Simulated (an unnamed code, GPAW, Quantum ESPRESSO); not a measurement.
# Angle-resolved view of bilayer T-TaS2

Wanted: the bands by layer, the work function or ionisation potential, and valence spectra of bilayer T-TaS2. The plain 1×1 cell leaves out the charge-density wave that the real sheet forms.

Method: DFT, PBE, plane-wave PAW, default files, scalar-relativistic, in the first sound run; inputs show where later runs differ, in the unnamed code, Quantum ESPRESSO 7.5 and GPAW 26.7.0.

### Step 1. The starting structure

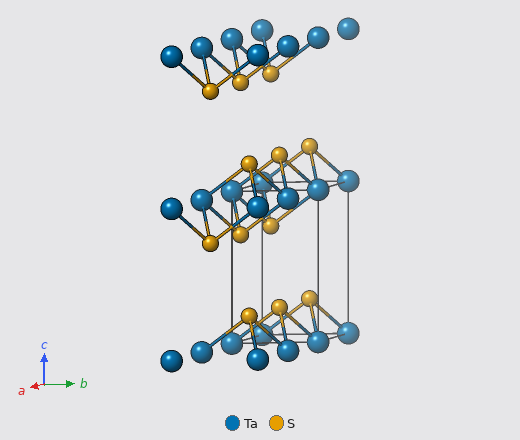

The starting structure, seen slightly off an axis (tantalum blue, sulfur orange). 3×1×2 cells are drawn. Bonds to atoms that aren't drawn are left out. Some periodic images of atoms are drawn too.

### Step 2. The crystal that the slab is cut from

The crystal itself, as given and without relaxation, is the reference for what the surface changes.

Input file input.yaml:

```yaml
crystal:
  lattice:
    - [3.35, 0.0, 0.0]
    - [-1.675, 2.9011851027, 0.0]
    - [0.0, 0.0, 5.86]
  atoms:
    - { symbol: Ta, position: [0.0, 0.0, 0.0] }
    - { symbol: S, position: [0.6666666667, 0.3333333333, 0.75] }
    - { symbol: S, position: [0.3333333333, 0.6666666667, 0.25] }
kpoints:
  mp_grid: { grid: [12, 12, 6] }
scf:
  occupations: { method: fermi_dirac, width: 0.02 }
  n_extra_bands: 12
hamiltonian:
  xc: pbe
  pseudopotentials: { kind: paw }
output:
  forces: true
  stress: true
  efg: { contact_densities: true }
  dos:
    projected: true
    de: 0.05
    e_range: [-30, 12]
    nscf_kmesh: { grid: [12, 12, 8] }
```

The run is started by

```console
$ dft run input.yaml --threads 4 --pin off --max-ram 12288MiB --backend cpu --events-out ev --progress --plain --runs-dir out
```

Numbers of over 12 decimals in the logs are rounded to 6 here.

The program printed:

```text
scf.n_extra_bands = 12 over 13 filled bands (N_el = 25.0): the run solves 25 bands
Ta: output.efg is read without spin–orbit coupling, which moves field gradients at and beside such atoms by some per cent and up to a factor of two; PAW files take it under magnetization.noncollinear and magnetization.spin_orbit
Engine: dft, x86_64-unknown-linux-gnu
Pseudopotentials: kind: paw
Pseudopotential: Ta, paw, valence charge 13, recommended cutoff 420 eV (normal), Ta.paw
Pseudopotential: S, paw, valence charge 6, recommended cutoff 420 eV (normal), S.paw
Functional definition: PBE
  parameter kappa = 0.804
  parameter beta = 0.066725
  exchange = pbe_x(kappa = kappa, mu = beta*pi^2/3)
  correlation = pbe_c(beta = beta)
Crystal: 3 atoms, lattice volume = 56.953 Å³
Basis set: ecut = 420 eV, 1135 PW (Γ), exchange–correlation on 48×48×80 points (8 copies of the dense FFT grid, shifted against one another)
Bands: 25, of which v1, the nominal top of the filled ones, is band 13 counted from 1 (12 counted from 0)
Symmetry: 12 space group operations
Space group: P-3m1 (ITA 164), of the structure as read, at distance tolerance 3.8e-5 Å
k-points: 100 of 864
Non-local potential: Ta, projectors of the file, l = 0: 3, l = 1: 2, l = 2: 2, l = 3: 1
Non-local potential: S, projectors of the file, l = 0: 2, l = 1: 2, l = 2: 2
PAW form: soft (Blöchl's): semilocal exchange-correlation on the pseudo side does not see the compensation charge
PAW one-centre angular grid: Ta, 590 points (default); XC on 64 Gauss nodes
PAW one-centre angular grid: S, 110 points (default); XC on 64 Gauss nodes
Initial density: superposition of atomic densities (neutral atoms: chi_scale 0, normalization atom), corrected by the library's trained network
Initial wavefunctions: pseudopotential atomic-orbital guess
Functional: x = pbe(κ = 0.804, μ = 0.219515), c = pbe(β = 0.066725)
SCF iter   1: F=—  HF=-11739.360322 eV  |F-HF|=—  |Δ(HF+E_count)|=         —  Δρ=2.19e-3  dr2=2.86e-3  ethr=1.77e-3  ⟨swp⟩=6.0  Hψ=13638  notcnv=0  defer=154
preconditioner: auto → LDOS  [metal: Δε(μ)=0.009 eV  Ē_g=13.403 eV  σ=0.020 eV  W_gap=0.11  n_scr=10 (ndim 8)  ℏωp=20.3 eV  f_vac=0.012  D(μ)=2.04/eV (n_scr^D=22)  β→1.0]
SCF iter   2: F=—  HF=-11739.359804 eV  |F-HF|=—  |Δ(HF+E_count)|=   5.19e-4  Δρ=1.50e-3  dr2=2.87e-3  ethr=1.14e-5  ⟨swp⟩=2.0  Hψ=4628  notcnv=0  defer=664
SCF iter   3: F=—  HF=-11739.359029 eV  |F-HF|=—  |Δ(HF+E_count)|=   7.74e-4  Δρ=2.49e-4  dr2=4.74e-5  ethr=1.14e-5  ⟨swp⟩=2.0  Hψ=2946  notcnv=0  defer=664
SCF iter   4: F=—  HF=-11739.359099 eV  |F-HF|=—  |Δ(HF+E_count)|=   7.00e-5  Δρ=6.74e-5  dr2=2.16e-6  ethr=1.90e-7  ⟨swp⟩=2.0  Hψ=2646  notcnv=0  defer=664
SCF iter   5: F=—  HF=-11739.359099 eV  |F-HF|=—  |Δ(HF+E_count)|=   4.98e-8  Δρ=1.57e-5  dr2=1.47e-7  ethr=8.62e-9  ⟨swp⟩=2.4  Hψ=2613  notcnv=0  defer=664
SCF iter   6: F=-11739.359099 eV  HF=-11739.359099 eV  |F-HF|=8.28e-9  |Δ(HF+E_count)|=   2.61e-8  Δρ=3.62e-6  dr2=1.21e-8  ethr=4.00e-10  ⟨swp⟩=10.1  Hψ=11616  notcnv=0
SCF 1 converged in 6 iterations: F = -11739.359099 eV  dr2 = 1.21e-8
  greatest PAW one-centre occupation: 0.999 electrons in one spin orbital (limit 2), on the Ta atom at site 0 (counted from 0), in its partial waves of l = 0
NSCF: frozen V_eff on 131 k-points
SCF converged after 6 iterations
Free energy (F): -11739.359099 eV
Harris-Foulkes:  -11739.359099 eV  (|F-HF|=8.28e-9)
Internal energy: -11739.356495 eV  (E = F + TS)
E sigma→0 (E₀):  -11739.357797 eV
Entropy (-TS):   -0.002604 eV (-0.868 meV/atom)
Fermi energy:    10.714339 eV
--- Per-component energies (eV) ---
  E_band       = -185.654091
  E_kinetic    = 583.917226
  E_local      = -1416.722822  (includes V_loc(G=0)·N_el)
  E_nonlocal   = 71.704070
  E_hartree    = 540.128878
  E_xc         = -414.574265
  E_vxc        = -381.425381  (∫ρ·V_xc dr)
  E_paw        = -9597.599814  (= ΣΔE_a)
  E_vpaw       = -123.380774  (= ΣTr[D̂ρ^β])
  E_aug_tail   = 0.000137  (compensation charges beyond the density's cutoff)
  E_ewald      = -1506.209906
  E_smearing   = -0.002604  (= −TS)
  E_closure    = 0.000000  (closes the sum)
  Σ components = -11739.359099   (vs F -11739.359099, Δ=0.00e0)
--- Forces (eV/Å), atoms counted from 1 ---
  atom   1  Ta    -0.00000000     0.00000000     0.00000000
  atom   2  S     -0.00000000     0.00000000    -1.23401825
  atom   3  S      0.00000000    -0.00000000     1.23401825
  max |Σ_I F_I| component: 5.18e-31 eV/Å
--- Stress (GPa, compression-positive) ---
        7.518835      -0.000000       0.000000
       -0.000000       7.518835       0.000000
        0.000000       0.000000      12.440394
  P = ⅓ Tr σ = 9.1594 GPa (91.594 kbar)
--- PAW observables at the nuclei: V_zz in 10²¹ V/m², potentials from the cell's mean, atoms counted from 1 ---
  atom   1  Ta V_zz =   -17.430297   η = 0.0000   by run symmetry: allowed
            electrostatic potential = -14488.447212 V   contact ρ = 8154476.846955 e/Å³
  atom   2  S  V_zz =    -1.706323   η = 0.0000   by run symmetry: allowed
            electrostatic potential = -1637.879090 V   contact ρ = 19769.135154 e/Å³
  atom   3  S  V_zz =    -1.706323   η = 0.0000   by run symmetry: allowed
            electrostatic potential = -1637.879090 V   contact ρ = 19769.135154 e/Å³
--- Band table (eV; the first three rows and the last of 100) ---
  k-point 0: bands = [... 9 lower, 9.3440, 9.8885, 9.8885, 10.7250, 10.7250, 10.9819, 14.7829, 14.7829, ... 8 higher]
  k-point 1: bands = [... 9 lower, 8.7198, 9.8533, 9.8533, 10.7179, 10.7179, 11.3722, 14.8822, 14.8822, ... 8 higher]
  k-point 2: bands = [... 9 lower, 7.6948, 9.7851, 9.7851, 10.7033, 10.7033, 11.8032, 15.0902, 15.0902, ... 8 higher]
  k-point 99: bands = [... 9 lower, 6.9021, 7.1406, 7.1406, 11.9513, 12.1638, 12.1638, 15.7852, 15.7852, ... 8 higher]
```

Wall time 7.2 s (4 threads of AMD EPYC 9R14 (Zen 4), shared host); peak memory 0.55 GiB; 9.5 s of CPU time.

The column dr2 measures how far the density is from self-consistency, as an energy; F and HF (Harris–Foulkes) agree once it is small.

This run has no spin polarisation although its electron count is odd.

Numbers from this step:

* free energy: -11739.3591 eV
* energy at zero smearing: -11739.3578 eV
* smearing term TS: 0.002604 eV
* Fermi energy: 10.71 eV
* symmetry operations: 12
* pressure: 9.159 GPa
* zero of energy: Fermi level
* share of occupied states in no projected shell: 0.0111 of the occupied states in the window
* DOS at the Fermi level: 1.766 states/eV/cell

This run's widths, added to any smearing of the DOS itself: Gaussian 0.3 eV, Lorentzian 0.2 eV. Table of intensity by binding energy, zero at the Fermi level; values in % of the maximum within 13 eV:

```
binding energy (eV)  21.2 eV  150 eV  900 eV  1486.7 eV  9251.7 eV
                0.0     19.1    8.46    15.8       18.5       13.1
                2.5     44.9    68.0    37.5       29.8       14.0
                5.0     45.0    51.8    39.3       37.0       23.3
                7.5     1.88    2.22    1.79       1.72       1.25
               10.0    0.295   0.682   0.693      0.680      0.603
               12.5        -    13.2    16.3       16.2       16.3
               15.0        -    7.28    8.92       8.93       11.6
```

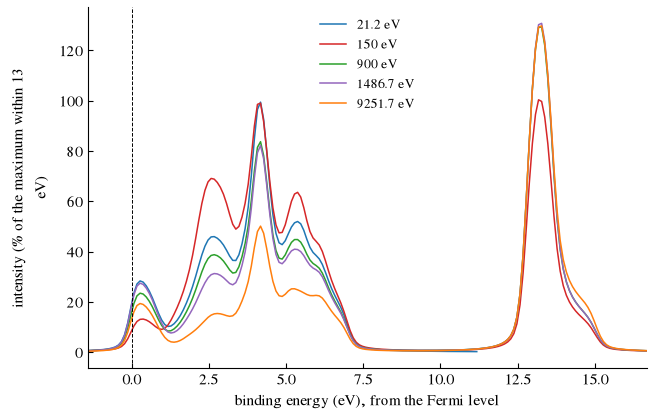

Intensity against binding energy.

Maxima picked by a test of local sharpness, so broad peaks and shoulders can be missing; peaks within 0.45 eV of a curve's cut are left out. Valence peaks, by row:

```
photon energy (eV)  binding energy (eV)  height (% of the maximum within 13 eV)  main shell  its share (%)
              21.2                 5.35                                   51.97        S 3p          56.08
              21.2                 4.15                                     100       Ta 5d          54.66
              21.2                 2.65                                   46.01        S 3p          71.24
              21.2                  0.3                                   28.36       Ta 5d          82.07
               150                 13.2                                     101        S 3s          95.94
               150                 5.35                                   63.68        S 3p          91.46
               150                 4.15                                     100        S 3p          90.06
               150                  2.6                                   69.18        S 3p          95.07
               150                 0.35                                   13.18        S 3p          75.87
               900                13.25                                   130.3        S 3s          87.21
               900                 5.35                                   44.89        S 3p          50.82
               900                 4.15                                   84.18       Ta 5d          51.66
               900                 2.65                                   38.77        S 3p           66.2
               900                  0.3                                   23.49       Ta 5d          78.85
              1487                13.25                                   131.7        S 3s          83.97
              1487                  5.3                                   40.97       Ta 5d          57.13
              1487                 4.15                                   82.55       Ta 5d           68.5
              1487                  2.7                                   31.27        S 3p          47.51
              1487                  0.3                                   27.46       Ta 5d          87.69
              9252                13.25                                   130.6        S 3s          86.53
              9252                 5.25                                   25.26       Ta 5d          66.95
              9252                 4.15                                   50.21       Ta 5d          81.45
              9252                 2.75                                   15.35       Ta 5d          64.13
              9252                  0.3                                   19.35       Ta 5d             90
```

The spectra weight each projected shell by its atomic cross section (Dirac–Hartree–Slater) and angular factor, for linear light with the analyser at 0° from the polarisation. Broadening, on top of any smearing of the DOS itself: a Gaussian of 0.3 eV and a Lorentzian of 0.2 eV plus 0 times the binding energy (full widths), Fermi edge at 300 K. The files freeze Ta 4f, so the spectra stop above those lines. Curves are cut 10 eV under the photon energy, above any shell that the free atom's threshold puts out of reach, or at the lower edge of the window: 11.2 eV at 21.2 eV, 16.7 eV at 150 eV, 16.7 eV at 900 eV, 16.7 eV at 1486.7 eV and 16.7 eV at 9251.7 eV. Dipole terms alone, which is rough above 3 keV; no background, satellites or final-state effects.

How the area divides among the shells (%):

```
shell  21.2 eV  150 eV  900 eV  1486.7 eV  9251.7 eV
Ta 6s      0.0     0.4     1.1        1.5        7.3
Ta 5d     47.7     3.5    30.9       41.7       38.5
 S 3s      0.0    29.0    38.3       38.7       50.5
 S 3p     51.9    67.0    29.4       17.8        2.8
```

At the Fermi level the DOS is 1.77 states/eV a cell, and on the broadened curves Ta 5d holds 70 % of the total there.

[end of part 1 of 9]

[Logs are printed without paths, hosts, clocks, repeated set-up lines and the standing remarks that a program may print on its own settings, such as how far it seeks lower states.]

[Hosts, paths, dates, database ids (printed as entryN), source tags and the programs' standing remarks are cut or masked in the printed files.]

[Maps of the electrostatic potential energy from the unnamed code leave out the sawtooth potential of an applied field or a dipole correction, so their vacuum need not be flat; work functions include it.]
